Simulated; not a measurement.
# In2O3 (R-3c): Ge_In, q = 0, part 2 of 2

One charge state (0) of a substitutional impurity in In2O3 (R-3c), run in a cell of 80 host atoms with 1 In taken out and 1 Ge put in.

Plane-wave PAW DFT, r2SCAN; relaxation and single points of a defect supercell.

So far: The structure; Relaxing the atoms, r2SCAN.

In doubt: warnings of the run leave room for a lower electronic state (step 2), so energies may not be the lowest and differences between runs may mislead.

## 2. Relaxing the atoms, r2SCAN (continued)

Level of this step: plane-wave PAW DFT, r2SCAN; relaxation of all atoms of a defect supercell; PAW set soft_1.

The steps of the relaxation:

```
step  energy less that of the first step (eV)  largest force component (eV/Å)
   1                                   0.0000                          1.5678
   2                                  -1.8110                          1.3984
   3                                  -2.5083                          0.8264
   4                                  -2.6142                          0.2586
   5                                  -2.6250                          0.0622
   6                                  -2.6265                          0.0090
```

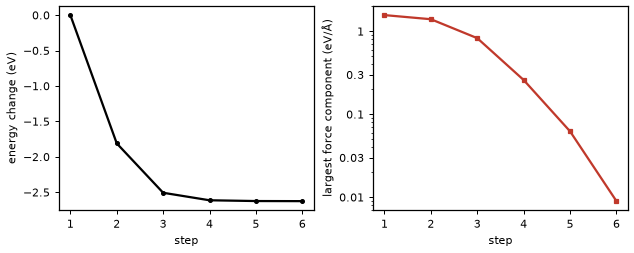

Energy and largest force along the relaxation.

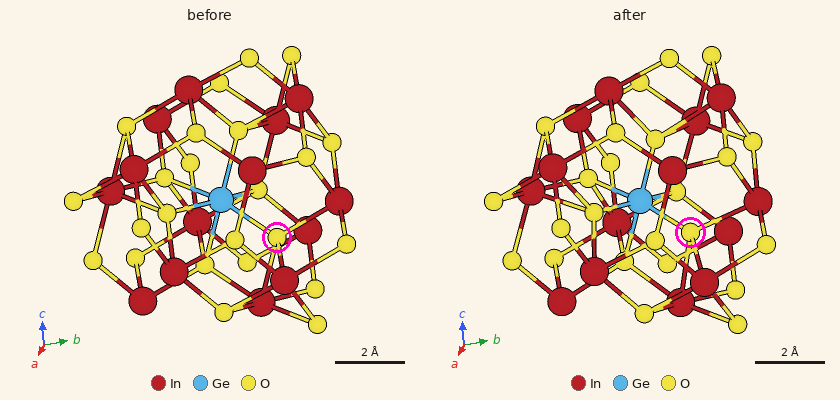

Before and after: the atoms that start within 5 Å of the centre. O28, which moves most, is ringed if it is among them.

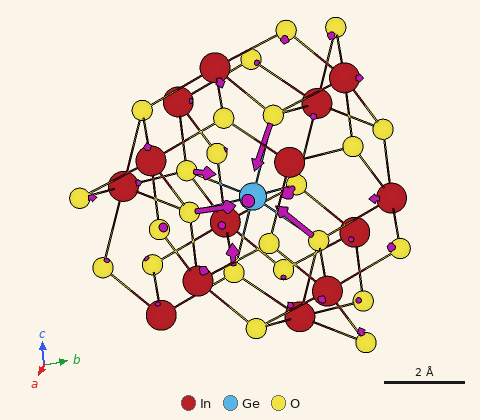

Displacements in the relaxation from the typed sites near the centre, exaggerated, the mean shift taken out; the longest in the cell stands for 0.29 Å.

The atoms that moved most (Å, from the sites as typed, ahead of the random displacement, the mean shift of all atoms taken out):

```
atom      dx      dy      dz  length
 O28   0.088  -0.247  -0.113   0.286
 O50  -0.259   0.047  -0.112   0.286
 O19   0.170   0.200  -0.112   0.285
 O16  -0.084   0.073   0.087   0.141
 O45  -0.022  -0.109   0.086   0.140
 O27   0.105   0.035   0.086   0.140
 Ge2   0.000   0.000  -0.119   0.119
In21   0.050  -0.025  -0.031   0.064
```

The largest force component ends at 0.0090 eV/Å, within the tolerance of 0.02 eV/Å. The energy fell by 2.63 eV, counted from the randomly displaced start.

Neighbours of Ge2 at the end:

```
atom  distance (Å)
 O50         1.898
 O28         1.898
 O19         1.898
 O16         2.042
 O27         2.042
 O45         2.042
 In1         3.040
In54         3.194
In64         3.195
In34         3.195
```

## 3. Levels and charges at this geometry

Defect states can disperse in a cell of this size, so the energy is taken again at a 2×2×2 shifted mesh, on the relaxed structure. This run also reports how far each state near the gap is spread, and the spin density at the nuclei.

The sampling is now a 2×2×2 shifted mesh.

The input, q0_M1.point/input.yaml:

```yaml
crystal:
  checkpoint: "../q0_M1.relax.run"
  host: checkpoint
basis:
  ecutwfc: 500
  xc_grid: 2
hamiltonian:
  xc: r2scan
  pseudopotentials: { kind: paw, paw: { folder: soft_1 } }
kpoints:
  mp_grid: { grid: [2, 2, 2], shift: [0.5, 0.5, 0.5] }
magnetization:
  spin_polarized: true
  initial_magnetization: 1
  spin_locking: { lock_magnetization: hard }
scf:
  occupations: { method: fermi_dirac, width: 0.01 }
  max_iter: 60
output:
  forces: true
  eigenvalues: true
  charged_corrections:
    epsilon: [5.22, 5.22, 4.98]
    static_epsilon: [12.14, 12.14, 15.15]
    defect_position: [0.428533, 0.428533, 0.428533]
  eigenstates: { localisation: true }
  populations: true
  efg: {}
checkpoint:
  read: "../q0_M1.relax.run"
  write: "../q0_M1.point.run"
  compress: false
  write_wavefunctions: false
  write_every: 100000
```

Started as:

```sh
$ dft run input.yaml --threads 4 --pin off --max-ram 15073MiB --backend cpu --events-out ev --progress --plain --runs-dir out
```

Numbers of over 12 decimals in the logs are rounded to 6 here.

Log:

```text
[...]
crystal.checkpoint: the structure is that of <dir>, a `relax` run, at its step 6: its result, under r2scan at a charge of 0 e; 80 atoms read, 0 with a starting moment; crystal.structure_sha256 for this input is
In: output.efg is read without spin–orbit coupling, which moves field gradients at and beside such atoms by some per cent and up to a factor of two; PAW files take it under magnetization.noncollinear and magnetization.spin_orbit
[...]
Crystal: 80 atoms, lattice volume = 1020.616 Å³
Basis set: ecut = 500 eV, 25859 PW (Γ), exchange–correlation on 180×180×180 points (8 copies of the dense FFT grid, shifted against one another)
Bands: 433, of which v1, the nominal top of the filled ones, is band 353 counted from 1 (352 counted from 0)
Symmetry: 1 space group operations
[...]
k-points: 4 of 8 (time reversal used)
[...]
Stability of the state it starts from, as read at its close in the collinear treatment: not read, because the mixer in use, unlike msr1, does not test its closes by its own steps (another_mixer); its run was given moments
Starting moments: Σ|m| = 1 μB on 80 of 80 sites; this step starts from the density that it was given
[...]
SCF iter   8: F=-205583.155136 eV  HF=-205583.155136 eV  |F-HF|=1.46e-8  |Δ(HF+E_count)|=   1.42e-7  Δρ=7.16e-7 (↑7.16e-7 ↓5.70e-7)  dr2=1.32e-8  dr2_τ=1.61e-10  dr2_m=4.03e-10  M=1.000 μB ∫|m|=1.057 μB  ethr=1.42e-11  ⟨swp⟩=3.8  Hψ=8213  notcnv=0
SCF 1 converged in 8 iterations: F = -205583.155136 eV  dr2 = 1.32e-8
[...]
this state was not tested for a lower state beside it, because the mixer in use, unlike msr1, does not test its closes by its own steps (another_mixer; see scf.mixing.algorithm and scf.lower_state_search)
SCF converged after 8 iterations
Magnetization: 1.0000 μB (353.0000 up, 352.0000 down)
Absolute magnetization: 1.0286 μB (∫|ρ↑−ρ↓|, with the PAW one-centre terms)
[...]
Per-site moments (μB) at R_I (Å): [(0.00344175, 0.873170), (0.0083524, 0.782731), (0.00345097, 0.881654), [... 77 left out ...]
Free energy (F): -205583.155136 eV
[...]
Internal energy: -205583.155136 eV  (E = F + TS)
E sigma→0 (E₀):  -205583.155136 eV
Fermi energy:    11.047913 (↑ 11.825208, ↓ 9.482205) eV
[...]
--- Forces (eV/Å), atoms counted from 1 ---
  atom   1  In    -0.00016602    -0.00022653     0.00082947
  atom   2  Ge    -0.00080521    -0.00050718    -0.00446197
  [... 13 atoms left out ...]
  atom  16  O     -0.00912188     0.01254528    -0.00573622
  [... 2 atoms left out ...]
  atom  19  O     -0.01424489     0.00197288     0.01236217
  [... 7 atoms left out ...]
  atom  27  O      0.01299871     0.00516184    -0.00186006
  atom  28  O      0.00651192     0.00920961     0.01681386
  [... 5 atoms left out ...]
  atom  34  In     0.00352852     0.00023167     0.00554821
  [... 10 atoms left out ...]
  atom  45  O     -0.00073355    -0.01726790    -0.00478021
  [... 4 atoms left out ...]
  atom  50  O      0.00615057    -0.01374509     0.01179552
  [... 3 atoms left out ...]
  atom  54  In    -0.00118333     0.00044294     0.00435307
  [... 26 atoms left out ...]
  max |Σ_I F_I| component: 7.34e-4 eV/Å
--- PAW observables at the nuclei: V_zz in 10²¹ V/m², potentials from the cell's mean, atoms counted from 1 ---
  atom   1  In V_zz =    +4.883410   η = 0.0034   by run symmetry: allowed
            electrostatic potential = -7942.129442 V   contact ρ = 1198059.543114 e/Å³   contact ρ_s (e/Å³): all electrons +2.439968, valence +2.373106
  atom   2  Ge V_zz =    +2.794885   η = 0.0065   by run symmetry: allowed
[...]
atom  16  O  V_zz =    -5.187057   η = 0.8538   by run symmetry: allowed
[...]
atom  19  O  V_zz =    +8.398409   η = 0.7116   by run symmetry: allowed
[...]
atom  27  O  V_zz =    -5.180203   η = 0.8508   by run symmetry: allowed
[...]
atom  28  O  V_zz =    +8.396081   η = 0.7137   by run symmetry: allowed
[...]
atom  34  In V_zz =    +6.339088   η = 0.0240   by run symmetry: allowed
[...]
atom  45  O  V_zz =    -5.180552   η = 0.8511   by run symmetry: allowed
[...]
atom  50  O  V_zz =    +8.400699   η = 0.7121   by run symmetry: allowed
[...]
atom  54  In V_zz =    +6.335243   η = 0.0258   by run symmetry: allowed
[...]
--- Band table (eV; the first three rows and the last of 8) ---
[...]
[... further k-points left out ...]
--- Löwdin populations: 80 sites ---
  site symbol       q [e]    m [muB]
     0     In     11.7528     0.0169
     1     Ge     12.5534     0.0175
  [... 13 atoms left out ...]
    15      O      6.7512     0.0089
  [... 2 atoms left out ...]
    18      O      6.7433     0.0096
  [... 7 atoms left out ...]
    26      O      6.7512     0.0089
    27      O      6.7433     0.0096
  [... 5 atoms left out ...]
    33     In     11.7566     0.0164
  [... 10 atoms left out ...]
    44      O      6.7513     0.0089
  [... 4 atoms left out ...]
    49      O      6.7433     0.0096
  [... 3 atoms left out ...]
    53     In     11.7566     0.0164
  [... 26 atoms left out ...]
  spilling = 0.003688 (of n_electrons = 705.000000)
```

It took 7 min on 4 threads of Arm Neoverse V2, shared host; peak memory 11 GiB; 27 min of CPU time.

In the SCF lines HF is the Harris–Foulkes energy and dr2 the Hartree energy of the density residual, in eV; the loop may stop once dr2 is under the threshold and the program's other checks hold. Hψ counts applications of the Hamiltonian.

Under r2SCAN at a 2×2×2 shifted mesh the largest force component on this structure is 0.02 eV/Å.

States next to the filling edge at the first k-point, on the run's own zero (eigenstates.tsv). The participation number counts the atoms that a state is spread over, of 80; bands count from 0.

```
spin  band  energy (eV)  occupation  participation  largest share on  share
down   346        8.323        1.00           45.3               O69   0.04
down   347        8.338        1.00           40.0               O20   0.05
down   348        8.341        1.00           44.8               O39   0.04
down   349        8.368        1.00           49.1               O25   0.03
down   350        8.368        1.00           43.6               O59   0.05
down   351        8.396        1.00           33.1               O59   0.05
down   352       10.557        0.00           79.4              In71   0.02
down   353       12.388        0.00           79.5              In71   0.01
down   354       13.641        0.00           71.5              In21   0.02
down   355       13.664        0.00           53.1               Ge2   0.06
down   356       13.687        0.00           73.0              In33   0.02
  up   347        8.322        1.00           39.8               O20   0.05
  up   348        8.323        1.00           45.0               O26   0.04
  up   349        8.350        1.00           41.2               O70   0.06
  up   350        8.350        1.00           45.0                O5   0.05
  up   351        8.378        1.00           33.1               O59   0.05
  up   352       10.521        1.00           79.4              In71   0.02
  up   353       12.354        0.00           79.5              In71   0.01
  up   354       13.605        0.00           71.3              In21   0.02
  up   355       13.625        0.00           52.4               Ge2   0.06
  up   356       13.652        0.00           73.0              In33   0.02
  up   357       13.813        0.00           63.8              In11   0.03
```

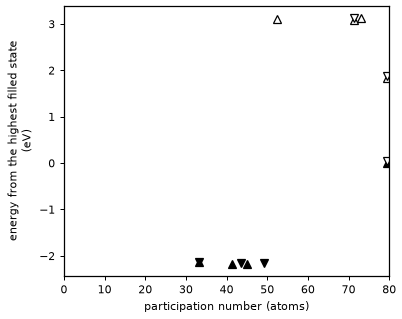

States next to the filling edge at the first k-point: energy against spread. Filled marks are occupied, open marks empty; triangles up and down are the spins.

Löwdin populations of the atoms near the centre, and their excess over far atoms of the same element, which can also hold differences between inequivalent host sites (the log counts sites from 0):

```
atom  distance from the centre (Å)  electrons  excess
 Ge2                          0.12     12.553       -
 O19                          1.84      6.743  -0.042
 O28                          1.85      6.743  -0.042
 O50                          1.85      6.743  -0.042
 O27                          2.12      6.751  -0.034
 O16                          2.12      6.751  -0.034
 O45                          2.12      6.751  -0.034
 In1                          3.16     11.753  -0.003
```

The atoms' spheres hold 0.52 of the 1 μB, none over 0.01 μB.

Contact couplings A = (2/3) μ0 ge μB gN μN ρs / (2S h), for each element's most abundant magnetic isotope:

```
atom  isotope  distance from the centre (Å)  contact spin density (e/Å³)  A (MHz)
In71    115In                          6.59                         3.00    438.5
In53    115In                          4.04                         2.80    408.8
In63    115In                          4.04                         2.80    408.7
In33    115In                          4.03                         2.80    408.5
In21    115In                          3.56                         2.79    407.6
In41    115In                          3.57                         2.79    407.4
In11    115In                          3.56                         2.79    407.3
In23    115In                          3.98                         2.66    387.7
In43    115In                          3.99                         2.65    387.5
In13    115In                          3.98                         2.65    387.2
```

## 4. Outcome

| Item | Value |
| --- | --- |
| charge | 0 |
| total moment | 1.00 μB, locked in the input |
| energy gained in the first finished relaxation of this state as set up | 2.63 eV, from the randomly displaced start |
| largest displacement from the ideal sites | 0.29 Å |
| neighbours of Ge2 | O 1.90, O 1.90, O 1.90, O 2.04, O 2.04, O 2.04 Å |
| move of Ge2 off its site | 0.12 Å |
| states at the filling edge | highest filled above lowest empty |

**Reading.** At charge 0 the cell relaxes by 2.63 eV from its start (a figure that depends in part on that start) in its first finished relaxation; after the last one (r2SCAN) atoms stand up to 0.29 Å from the ideal sites. The energy fell by 2.627 eV from the randomly displaced start; against the sites as typed, O28 ends farthest off, by 0.29 Å, once the mean shift is taken out. Under r2SCAN at a 2×2×2 shifted mesh, the highest filled level lies above the lowest empty one, over k-points or spin channels, under a smearing of 0.01 eV. Under r2SCAN the spin or a carrier reads as spread out; as far as it is, those hyperfine couplings shrink as the cell grows and aren't those of a centre alone. Keep in mind: r2SCAN makes the gap too small and tends to spread out bound carriers; spin–orbit coupling, which can matter with heavy atoms, is left out.

[Logs are printed without paths, hosts, clocks, repeated set-up lines and the standing remarks that a program may print on its own settings, such as how far it seeks lower states.]

[Hosts, paths, dates, database ids (printed as entryN), source tags and the programs' standing remarks are cut or masked in the printed files.]

[A defect's name tells the site on which it was built; relaxed atoms can leave that site.]

[For some hosts the program warned that the k-mesh of the response run may be too coarse for force constants and the static dielectric constant; such warnings are not shown here.]
